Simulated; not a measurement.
# Electron–phonon scattering in AlNi (Pm-3m)

Aim: how strongly do electrons couple to phonons in AlNi (Pm-3m), and what resistivity does that give?

Program: an electronic-structure code. Level of theory: DFT PBE, scalar-relativistic, plane waves, PAW; PAW set soft_1. Results are calculated unless marked as measured.

## Step 1: Set-up

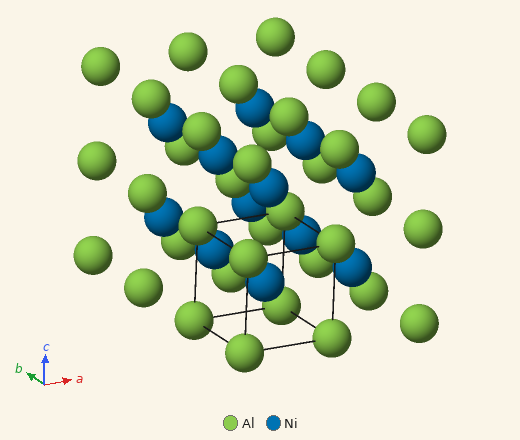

Start, viewed slightly off an axis; aluminium green, nickel blue. 2×3×2 cells are drawn. Some periodic images of atoms are drawn too.

## Step 2: Relaxing cell and atoms

Lattice constant and positions set the bands and the force constants, so the cell is relaxed first.

input.yaml reads:

```yaml
crystal:
  lattice:
    - [2.881, 0.0, 0.0]
    - [0.0, 2.881, 0.0]
    - [0.0, 0.0, 2.881]
  atoms:
    - { symbol: Al, position: [0.0, 0.0, 0.0] }
    - { symbol: Ni, position: [0.5, 0.5, 0.5] }
kpoints:
  mp_grid: { grid: [10, 10, 10] }
hamiltonian:
  xc: pbe
  pseudopotentials: { kind: paw, paw: { folder: soft_1 } }
scf:
  occupations: { method: gaussian, width: 0.1 }
output:
  forces: true
  stress: true
  eigenvalues: true
relax:
  adjacent_minimum: "off"
  f_tol: 0.005
  max_steps: 80
  cell: { stress_tol: 0.05 }
```

The run is started by

```console
$ dft run input.yaml --threads 16 --pin off --max-ram 92160MiB --backend cuda --events-out ev --progress --plain --runs-dir out --max-vram 78GiB
```

Numbers of over 12 decimals in the logs are rounded to 6 here.

Output:

```text
Engine: dft, aarch64-unknown-linux-gnu
Pseudopotentials: kind: paw
Pseudopotential: Al, paw, valence charge 3, recommended cutoff 420 eV (normal), soft_1/Al.paw
Pseudopotential: Ni, paw, valence charge 18, recommended cutoff 420 eV (normal), soft_1/Ni.paw
Functional definition: PBE
  parameter kappa = 0.804
  parameter beta = 0.066725
  exchange = pbe_x(kappa = kappa, mu = beta*pi^2/3)
  correlation = pbe_c(beta = beta)
[...]
Crystal: 2 atoms, lattice volume = 23.913 Å³
Basis set: ecut = 420 eV, 461 PW (Γ), exchange–correlation on 40×40×40 points (8 copies of the dense FFT grid, shifted against one another)
Bands: 15, of which v1, the nominal top of the filled ones, is band 11 counted from 1 (10 counted from 0)
Symmetry: 48 space group operations
Space group: Pm-3m (ITA 221), of the structure as read, at distance tolerance 2.9e-5 Å
k-points: 56 of 1000
Non-local potential: Al, projectors of the file, l = 0: 2, l = 1: 2, l = 2: 1
Non-local potential: Ni, projectors of the file, l = 0: 3, l = 1: 2, l = 2: 3, l = 3: 1
PAW form: soft (Blöchl's): semilocal exchange-correlation on the pseudo side does not see the compensation charge
PAW one-centre angular grid: Al, 110 points (default); XC on 64 Gauss nodes
PAW one-centre angular grid: Ni, 590 points (default); XC on 64 Gauss nodes
Initial density: superposition of atomic densities (chi_scale 0.1, normalization cell, long waves kept (reshape's long-wave potential 0.00 eV rms))
Initial wavefunctions: pseudopotential atomic-orbital guess
[...]
Functional: x = pbe(κ = 0.804, μ = 0.219515), c = pbe(β = 0.066725)
SCF iter   1: F=—  HF=-6378.953805 eV  |F-HF|=—  |Δ(HF+E_count)|=         —  Δρ=9.56e-2  dr2=1.99e0  ethr=3.10e-3  ⟨swp⟩=4.1  Hψ=3762  notcnv=0
preconditioner: auto → none  [metal: Δε(μ)=0.045 eV  Ē_g=10.159 eV  σ=0.100 eV  W_gap=0.25  n_scr=6 (ndim 8)  ℏωp=27.4 eV  f_vac=0.000  D(μ)=1.01/eV (n_scr^D=6)  sad-step TF]
SCF iter   2: F=—  HF=-6378.763667 eV  |F-HF|=—  |Δ(HF+E_count)|=   1.90e-1  Δρ=6.23e-2  dr2=9.80e-1  ethr=3.10e-3  ⟨swp⟩=2.0  Hψ=1541  notcnv=0
[...]
SCF iter   7: F=-6378.542841 eV  HF=-6378.542841 eV  |F-HF|=8.37e-9  |Δ(HF+E_count)|=   1.36e-7  Δρ=6.58e-6  dr2=6.74e-9  ethr=4.76e-10  ⟨swp⟩=5.1  Hψ=5055  notcnv=0
SCF 1 converged in 7 iterations: F = -6378.542841 eV  dr2 = 6.74e-9
  greatest PAW one-centre occupation: 1.001 electrons in one spin orbital (limit 2), on the Ni atom at site 1 (counted from 0), in its partial waves of l = 1
relax step   1: F+E_penalty+E_count = -6378.54284095 eV  Δ(F+E_penalty+E_count) = +0.000e0 eV  max|allowed force component| = 1.426e-24 eV/Å  Δτ_max = 0.0000 Å  P = +1.871 GPa  Ω = 23.913 Å³  (7 SCF iters, dr2 threshold 1.00e-7 eV, accepted)
[...]
Crystal: 2 atoms, lattice volume = 24.078 Å³
[...]
iter 1 solved again at ethr=9.10e-7 eV; its pass at ethr=3.10e-3 eV (dr2=1.91e-4 eV) is discarded
SCF iter   1: F=—  HF=-6378.544172 eV  |F-HF|=—  |Δ(HF+E_count)|=         —  Δρ=1.09e-3  dr2=1.85e-4  ethr=9.10e-7  ⟨swp⟩=2.0  Hψ=4813  notcnv=0
preconditioner: auto → none  [metal: Δε(μ)=0.094 eV  Ē_g=9.593 eV  σ=0.100 eV  W_gap=0.46  n_scr=6 (ndim 8)  ℏωp=27.3 eV  f_vac=0.000  D(μ)=0.63/eV (n_scr^D=0)]
SCF iter   2: F=—  HF=-6378.544121 eV  |F-HF|=—  |Δ(HF+E_count)|=   5.03e-5  Δρ=1.67e-4  dr2=5.51e-6  ethr=8.83e-7  ⟨swp⟩=1.3  Hψ=915  notcnv=0
[...]
SCF iter   6: F=-6378.544119 eV  HF=-6378.544119 eV  |F-HF|=1.82e-12  |Δ(HF+E_count)|=  8.46e-11  Δρ=7.90e-8  dr2=7.31e-13  ethr=2.31e-12  ⟨swp⟩=1.2  Hψ=2468  notcnv=0
SCF 2 converged in 6 iterations: F = -6378.544119 eV  dr2 = 7.31e-13
  greatest PAW one-centre occupation: 1.000 electrons in one spin orbital (limit 2), on the Ni atom at site 1 (counted from 0), in its partial waves of l = 1
relax step   2: F+E_penalty+E_count = -6378.54411866 eV  Δ(F+E_penalty+E_count) = -1.278e-3 eV  max|allowed force component| = 9.172e-28 eV/Å  Δτ_max = 0.0000 Å  P = +0.733 GPa  Ω = 24.078 Å³  energy of the carried Pulay correction = -5.917e-5 eV  (6 SCF iters, dr2 threshold 2.00e-7 eV, accepted)
[...]
Crystal: 2 atoms, lattice volume = 24.185 Å³
[...]
iter 1 solved again at ethr=3.66e-7 eV; its pass at ethr=3.10e-3 eV (dr2=7.69e-5 eV) is discarded
[...]
SCF iter   6: F=-6378.544330 eV  HF=-6378.544330 eV  |F-HF|=0.00e0  |Δ(HF+E_count)|=  1.55e-11  Δρ=5.40e-8  dr2=3.36e-13  ethr=1.40e-12  ⟨swp⟩=1.3  Hψ=2317  notcnv=0
SCF 3 converged in 6 iterations: F = -6378.544330 eV  dr2 = 3.36e-13
relax step   3: F+E_penalty+E_count = -6378.54432984 eV  Δ(F+E_penalty+E_count) = -2.112e-4 eV  max|allowed force component| = 9.929e-28 eV/Å  Δτ_max = 0.0000 Å  P = +0.014 GPa  Ω = 24.185 Å³  energy of the carried Pulay correction = -9.748e-5 eV  (6 SCF iters, dr2 threshold 2.00e-7 eV, accepted)
[...]
iter 1 solved again at ethr=1.28e-8 eV; its pass at ethr=3.10e-3 eV (dr2=2.70e-6 eV) is discarded
SCF iter   1: F=—  HF=-6378.544385 eV  |F-HF|=—  |Δ(HF+E_count)|=         —  Δρ=3.91e-4  dr2=8.06e-7  ethr=1.28e-8  ⟨swp⟩=3.0  Hψ=6409  notcnv=0
[...]
SCF iter   2: F=—  HF=-6378.544419 eV  |F-HF|=—  |Δ(HF+E_count)|=   3.32e-5  Δρ=1.96e-4  dr2=1.98e-7  ethr=3.84e-9  ⟨swp⟩=1.9  Hψ=915  notcnv=0
SCF iter   3: F=—  HF=-6378.544436 eV  |F-HF|=—  |Δ(HF+E_count)|=   1.73e-5  Δρ=6.15e-6  dr2=1.29e-9  ethr=9.42e-10  ⟨swp⟩=1.0  Hψ=840  notcnv=0
SCF iter   4: F=—  HF=-6378.544436 eV  |F-HF|=—  |Δ(HF+E_count)|=   1.26e-8  Δρ=1.22e-6  dr2=8.24e-11  ethr=6.16e-12  ⟨swp⟩=2.1  Hψ=1372  notcnv=0
iter 5 did not close the SCF: its close was put off for the readings that it lacked (scf_convergence_deferred on its scf_iter line)
SCF iter   5: F=-6378.544436 eV  HF=-6378.544436 eV  |F-HF|=5.46e-12  |Δ(HF+E_count)|=  6.09e-11  Δρ=1.90e-7  dr2=2.47e-12  ethr=1.00e-12  ⟨swp⟩=2.1  Hψ=1158  notcnv=0
SCF iter   6: F=-6378.544436 eV  HF=-6378.544436 eV  |F-HF|=9.09e-13  |Δ(HF+E_count)|=  1.00e-11  Δρ=1.65e-8  dr2=2.26e-14  ethr=1.00e-12  ⟨swp⟩=3.1  Hψ=2967  notcnv=0
SCF 4 converged in 6 iterations: F = -6378.544436 eV  dr2 = 2.26e-14
relax step   4: F+E_penalty+E_count = -6378.54443603 eV  Δ(F+E_penalty+E_count) = -1.062e-4 eV  max|allowed force component| = 5.785e-30 eV/Å  Δτ_max = 0.0000 Å  P = +0.015 GPa  Ω = 24.185 Å³  stress off target by 1.51e-2 GPa  SCF on the basis re-selected at this cell (its energy is not comparable with the rows above)  (6 SCF iters)
basis re-selected at this cell: Δ(F+E_penalty+E_count) = -1.062e-4 eV, ΔP = +0.001 GPa vs the last step (what re-selecting the basis moved, of the pressure what is left beyond the Pulay correction that the steps carried, after the strain that the cell walked since its last selection, with what the two solves' SCF thresholds leave and, on support functions, any second-order correction that the steps lacked; it is no m [...]
SCF converged after 6 iterations
Free energy (F): -6378.544436 eV
Harris-Foulkes:  -6378.544436 eV  (|F-HF|=9.09e-13)
Internal energy: -6378.541284 eV  (E = F + TS)
E sigma→0 (E₀):  -6378.542860 eV
Entropy (-TS):   -0.003152 eV (-1.576 meV/atom)
Fermi energy:    13.697019 eV
--- Per-component energies (eV) ---
  E_band       = -341.854946
  E_kinetic    = 367.563993
  E_local      = -3761.183135  (includes V_loc(G=0)·N_el)
  E_nonlocal   = -108.326665
  E_hartree    = 1971.506270
  E_xc         = -152.248452
  E_vxc        = -177.055761  (∫ρ·V_xc dr)
  E_paw        = -2127.955571  (= ΣΔE_a)
  E_vpaw       = -605.866855  (= ΣTr[D̂ρ^β])
  E_aug_tail   = 0.000929  (compensation charges beyond the density's cutoff)
  E_ewald      = -2567.898653
  E_smearing   = -0.003152  (= −TS)
  E_closure    = 0.000000  (closes the sum)
  Σ components = -6378.544436   (vs F -6378.544436, Δ=0.00e0)
--- Forces (eV/Å), atoms counted from 1 ---
  atom   1  Al    -0.00000000     0.00000000    -0.00000000
  atom   2  Ni     0.00000000     0.00000000    -0.00000000
  max |Σ_I F_I| component: 3.89e-29 eV/Å
--- Stress (GPa, compression-positive) ---
        0.015086      -0.000000       0.000000
       -0.000000       0.015086      -0.000000
        0.000000      -0.000000       0.015086
  P = ⅓ Tr σ = 0.0151 GPa (0.151 kbar)
--- Band table (eV; the first three rows and the last of 56) ---
  k-point 0: bands = [... 7 lower, 12.1772, 12.1772, 12.1772, 19.1113, 19.1113, 19.1113, 21.7309, 21.7309]
  k-point 1: bands = [... 7 lower, 12.0995, 12.0995, 12.1855, 17.5204, 19.3507, 19.3507, 21.7423, 23.1154]
  k-point 2: bands = [... 7 lower, 11.9091, 11.9091, 12.2075, 15.3657, 20.0287, 20.0287, 21.7749, 24.6167]
  k-point 55: bands = [... 7 lower, 12.7296, 12.7296, 15.6501, 15.6501, 15.6501, 17.2724, 18.0923, 18.0923]
--- Relaxed structure (3 steps of the walk, 3 accepted, 1 SCFs on fresh bases) ---
  F+E_penalty+E_count = -6378.54443603 eV   max|allowed force component| = 5.785e-30 eV/Å   (the final SCF, on the basis selected at the relaxed cell)
  cell:  # Å, volume = 24.1852 Å³
    - [2.891900, 0, 0]
    - [0, 2.891900, 0.0]
    - [0, 0.0, 2.891900]
  atoms:
    - { symbol: Al, position: [0, 0, 0] }
    - { symbol: Ni, position: [0.5, 0.5, 0.5] }
```

Elapsed: 2.1 s, on 1 × NVIDIA GB200 with 16 threads of Arm Neoverse V2, shared host; peak memory 1 GiB; 5 s of CPU time.

This run has no spin polarisation, although Ni can carry a moment.

Step by step:

```csv
step,energy less that of the first step (eV),largest force component (eV/Å),pressure (GPa),volume (Å³)
1,0.0000,0.0000,1.87,23.91
2,-0.0013,0.0000,0.73,24.08
3,-0.0015,0.0000,0.01,24.19
4*,-0.0016,0.0000,0.02,24.19
```

Relaxation steps marked * repeat the geometry before them on a plane-wave basis chosen anew for their cell, so energy and pressure can jump there.

Forces are held to the 48 operations that the run works with; a distortion that breaks them can't arise in this run.

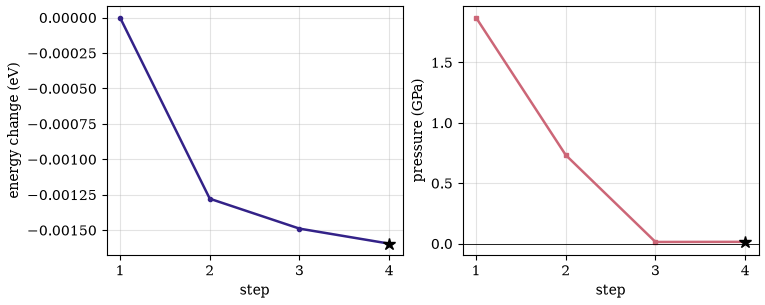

Energy and pressure along the relaxation. Stars mark steps on a basis chosen anew.

| conventional cell, symmetrised | before | after | change |
| --- | --- | --- | --- |
| a (Å) | 2.881 | 2.892 | +0.4 % |
| b (Å) | 2.881 | 2.892 | +0.4 % |
| c (Å) | 2.881 | 2.892 | +0.4 % |
| volume (Å³/atom) | 11.96 | 12.09 | +1.1 % |

The relaxed structure:

```xyz
2
Lattice="2.8919 0.0000 0.0000 0.0000 2.8919 0.0000 0.0000 0.0000 2.8919" Properties=species:S:1:pos:R:3 pbc="T T T"
Al    0.0000    0.0000    0.0000
Ni    1.4460    1.4460    1.4460
```

This step gave:

```
pressure          : 0.01509 GPa
volume per atom   : 12.09 Å³/atom
metallic on mesh  : yes
gap on the k-mesh : 0 eV
```

The largest force is now zero by symmetry and the largest stress component 0.015 GPa, small enough for phonons.

## Step 3: Electron–phonon run: q 2×2×2, k 8×8×8, scattering 12×12×12

Phonons, couplings and the Boltzmann equation in one run.

input.yaml reads:

```yaml
crystal:
  lattice:
    - [2.8919003505, 0.0, 0.0]
    - [0.0, 2.8919003505, 0.0]
    - [0.0, 0.0, 2.8919003505]
  atoms:
    - { symbol: Al, position: [0.0, 0.0, 0.0] }
    - { symbol: Ni, position: [0.5, 0.5, 0.5] }
kpoints:
  mp_grid: { grid: [8, 8, 8] }
hamiltonian:
  xc: pbe
  pseudopotentials: { kind: paw, paw: { folder: soft_1 } }
scf:
  occupations: { method: methfessel_paxton, width: 0.2 }
output:
  eigenvalues: true
phonons:
  method: dfpt
  qmesh: [2, 2, 2]
  temperatures: { t_max: 1000, t_step: 50 }
  qpath:
    path:
      - [[0.0, 0.0, 0.0], [0.0, 0.5, 0.0], [0.5, 0.5, 0.0], [0.0, 0.0, 0.0], [0.5, 0.5, 0.5], [0.0, 0.5, 0.0]]
      - [[0.5, 0.5, 0.5], [0.5, 0.5, 0.0]]
    npoints: 6
  electrical_resistivity:
    mesh: [12, 12, 12]
    temperatures: [20.0, 50.0, 80.0, 100.0, 150.0, 200.0, 273.0, 300.0, 400.0, 500.0, 600.0, 800.0]
  superconductivity: { mesh: [12, 12, 12] }
```

Output:

```text
[...]
Crystal: 2 atoms, lattice volume = 24.185 Å³
Basis set: ecut = 420 eV, 461 PW (Γ), exchange–correlation on 40×40×40 points (8 copies of the dense FFT grid, shifted against one another)
Bands: 15, of which v1, the nominal top of the filled ones, is band 11 counted from 1 (10 counted from 0)
Symmetry: 48 space group operations
k-points: 35 of 512
[...]
SCF iter   1: F=—  HF=-6378.952557 eV  |F-HF|=—  |Δ(HF+E_count)|=         —  Δρ=9.84e-2  dr2=2.11e0  ethr=3.10e-3  ⟨swp⟩=4.1  Hψ=2354  notcnv=0
[...]
SCF iter   2: F=—  HF=-6378.758593 eV  |F-HF|=—  |Δ(HF+E_count)|=   1.94e-1  S|Δr|=    0.00e0  Δρ=6.40e-2  dr2=1.03e0  ethr=3.10e-3  ⟨swp⟩=2.0  Hψ=957  notcnv=0
[...]
SCF iter   9: F=-6378.533195 eV  HF=-6378.533195 eV  |F-HF|=0.00e0  |Δ(HF+E_count)|=  5.46e-12  S|Δr|=    0.00e0  Δρ=3.32e-8  dr2=1.91e-13  ethr=1.00e-12  ⟨swp⟩=4.6  Hψ=1889  notcnv=0
SCF 1 converged in 9 iterations: F = -6378.533195 eV  dr2 = 1.91e-13
[...]
phonons: the bands overlap, so this run is a metal and interpolates without the dipole-dipole term. If the crystal is really an insulator or semiconductor, its LO-TO splitting is missing
[...]
NSCF: frozen V_eff on 35 k-points, pencils in batches of 32, up to order 60
[...]
NSCF: frozen V_eff on 35 k-points
[...]
DFPT response loops at q = (0, 0, 0) (fractional): preconditioner auto → Kerker (q_TF=auto, 2.665 Å⁻¹) (partly filled bands, converged f_vac=0.000); β = 1.00, the filter's whole step (`scf.mixing.beta` (0.50) is not read by the response loops under this deck's `scf.mixing.preconditioner`; to damp them name `kerker` or `kerker_dos`, under which they read `scf.mixing.beta`, and type it under 1.00, their step now; both keys bind the ground state too); Anderson in place of MSR1; while a model of the screening serves, it and β = 1 on shorter waves in the place of filter and β
[...]
SCF iter   1: F=—  HF=-6378.952557 eV  |F-HF|=—  |Δ(HF+E_count)|=         —  Δρ=9.84e-2  dr2=2.11e0  ethr=3.10e-3  ⟨swp⟩=4.1  Hψ=2354  notcnv=0
[...]
SCF iter   3: F=—  HF=-6378.556566 eV  |F-HF|=—  |Δ(HF+E_count)|=   2.02e-1  S|Δr|=    0.00e0  Δρ=2.85e-2  dr2=1.54e-1  ethr=3.10e-3  ⟨swp⟩=2.0  Hψ=704  notcnv=0
[...]
SCF 2 converged in 9 iterations: F = -6378.533195 eV  dr2 = 1.89e-13
[...]
SCF converged after 9 iterations
[...]
mean free path at 80 K (of a tensor a third of its trace): 199 nm by what each carries, 118 by the Fermi surface alone
  Hall coefficient in a weak field at 80 K (a third of the trace): -8.856e-12 m³/C (how far it moves between the two finest meshes is not known); by each state's relaxation time: -1.816e-11 m³/C; by a constant relaxation time: 4.055e-11 m³/C
[...]
the resistivity times a path that all electrons share, by the Fermi surface of the deck's mesh alone (a third of the trace): 7.777e-16 Ω·m²
  not converged in the mesh (λ; λ_tr; the resistivity at 20 K by 6.37 %; the resistivity at 50 K by 24.57 %; the resistivity at 80 K by 21.83 %; the resistivity at 100 K by 21.79 %; the resistivity at 150 K by 23.09 %; the resistivity at 200 K by 23.98 %; the resistivity at 273 K by 24.50 %; the resistivity at 300 K by 24.58 %; the resistivity at 400 K by 24.61 %; the resistivity at 500 K by 24.46 %; the resistivity  [...]
  vibrations of 8 cells: unjudged by the run; compare a larger repeat
  the changes of the potential over all sites missed a rigid shift's by 0.00 % (the site terms' by 0.06 %)
  between the force constants' wavevectors the phonons are obtained by Fourier interpolation alone: along a vector of fewer than three repeats the shortest translation of the supercell is 5.784 Å, and under 7.500 Å the phonon self-energy is left out by default: enlarge phonons.supercell (under dfpt, phonons.qmesh)
--- Superconductivity: potentials and phonons of a 2×2×2 supercell ---
           mesh         λ    ħω_log (meV)  μ* declared at (meV)
       12×12×12    0.2462          21.292               24.377
          6×6×6    0.2878          21.251               24.247
          3×3×3    0.3719          20.458               22.719
  λ by the species' shares of the modes' patterns: Al 0.0653, Ni 0.1809
  with the Fermi level up to 43.6 meV (the hardest mode) off, states and modes as they are: density of states 0.4111 to 0.4280 /eV of one spin and cell, λ 0.2443 to 0.2464
  transition temperature on the deck's mesh (K), isotropic and anisotropic, restricted to the Fermi surface (FSR) and over the full bandwidth (FBW), and the last with the density of states resolved in a narrower window:
        μ*   McMillan   Allen–Dynes      iso. FSR      iso. FBW    aniso. FSR    aniso. FBW  narrow window
      0.08      0.046         0.046    none_found    none_found         0.108         0.108          0.108
      0.10      0.010         0.010    none_found    none_found    none_found    none_found     none_found
      0.12      0.001         0.001    none_found    none_found    none_found    none_found     none_found
      0.13      0.000         0.000    none_found    none_found    none_found    none_found     none_found
      0.14      0.000         0.000    none_found    none_found    none_found    none_found     none_found
      0.16      0.000         0.000    none_found    none_found    none_found    none_found     none_found
      0.20      0.000         0.000    none_found    none_found    none_found    none_found     none_found
  none_found: no transition down to 0.1 K
  isotope coefficients −∂ln Tc/∂ln M under μ* = 0.13, the force constants as they are, of the isotropic transitions restricted to the Fermi surface and over the full bandwidth: Al - and -, Ni - and -
  not converged in the mesh (λ): between neighbouring meshes, the two finest first, λ moves by 16.89 % and 29.20 % and the anisotropic transition temperature over the full bandwidth at μ* = 0.13 by nothing (neither mesh has one) and (not known); converged means that the two finest part by at most 2.00 % and 5.00 %
  vibrations of 8 cells: unjudged by the run; compare a larger repeat
[...]
```

Wall time 8.5 s (1 × NVIDIA GB200 with 16 threads); peak memory 1.2 GiB.

In the SCF lines HF is the Harris–Foulkes energy and dr2 the Hartree energy of the density residual, in eV; the loop may stop once dr2 is under the threshold and the program's other checks hold. Hψ counts applications of the Hamiltonian.

Numbers from this step:

```yaml
zero_point_energy: 0.08450 eV/cell
share_of_imaginary_modes_in_the_plain_interpolation_between_solved_wavevectors: 0
highest_frequency_solved_or_plainly_interpolated: 351.4 cm⁻¹
debye_temperature_second_moment: 450 K
resistivity_at_300_k: 6.409 μΩ cm
coupling_constant_lambda: 0.2462
density_of_states_at_the_fermi_level: 0.4214 states/eV a spin and cell
log_mean_phonon_energy_omega_log: 21.29 meV
transport_coupling_constant_lambda_tr: 0.3027, 0.3027, 0.3027 (xx, yy, zz)
drude_plasma_energy: 6.775, 6.775, 6.775 eV (xx, yy, zz)
resistivity_times_mean_free_path: 7.777, 7.777, 7.777 × 10⁻¹⁶ Ω m² (xx, yy, zz)
second_moment_phonon_energy_omega: 24.38 meV
coupling_lambda_by_branch: 0.0778, 0.0595, 0.058, 0.0112, 0.0152, 0.0245 (branches by rank of frequency)
```

Some points of the scattering mesh along the symmetry lines, up to three branches each (those of largest λ), at most 39 rows; the frequencies are those of the scattering step, which can differ from the solved and plainly interpolated ones; single rows converge slowly. Mode couplings:

```csv
q1,q2,q3,branch,ħω (meV),λ_q,half width (meV)
0,0.3333,0,1,17.05,0.0146,0.00562
0,0.3333,0,3,21.98,0.138,0.088
0,0.3333,0,6,41.51,0.111,0.254
0.1667,0.5,0,1,19.51,0.0827,0.0417
0.1667,0.5,0,2,21.26,0.0232,0.0139
0.1667,0.5,0,6,43.29,0.0405,0.101
0.5,0.5,0,1,15.48,0.0305,0.00968
0.5,0.5,0,2,15.48,0.0305,0.00968
0.5,0.5,0,5,42.71,0.0176,0.0425
0.1667,0.1667,0,1,10.47,0.0263,0.00382
0.1667,0.1667,0,3,18.45,0.0145,0.00653
0.1667,0.1667,0,5,35.53,0.0478,0.0798
0.25,0.25,0.25,1,17.33,0.0906,0.036
0.25,0.25,0.25,2,17.33,0.0906,0.036
0.25,0.25,0.25,3,20.65,0.0829,0.0468
0.4167,0.5,0.4167,1,18.79,0.0922,0.0431
0.4167,0.5,0.4167,2,18.86,0.0998,0.047
0.4167,0.5,0.4167,3,19.75,0.0823,0.0425
0.0833,0.5,0.0833,1,20.09,0.0445,0.0238
0.0833,0.5,0.0833,2,20.82,0.0247,0.0142
0.0833,0.5,0.0833,6,43.41,0.048,0.12
0.5,0.5,0.3333,1,18.32,0.0849,0.0377
0.5,0.5,0.3333,2,18.32,0.0849,0.0377
0.5,0.5,0.3333,3,20.36,0.0981,0.0538
0.5,0.5,0,1,15.48,0.0305,0.00968
0.5,0.5,0,2,15.48,0.0305,0.00968
0.5,0.5,0,5,42.71,0.0176,0.0425
```

By its own test the run is not converged in the mesh. λ = 0.246 and 6.41 μΩ cm at 300 K. The run's own test puts 25 % between its two finest meshes on the component of the resistivity at 300 K that moves most, so it is not converged. By the run's own test λ moves by 17 % between its two finest scattering meshes.

[end of part 1 of 2]

[Logs are printed without paths, hosts, clocks, repeated set-up lines and the standing remarks that a program may print on its own settings, such as how far it seeks lower states.]

[Hosts, paths, dates, database ids (printed as entryN), source tags and the programs' standing remarks are cut or masked in the printed files.]
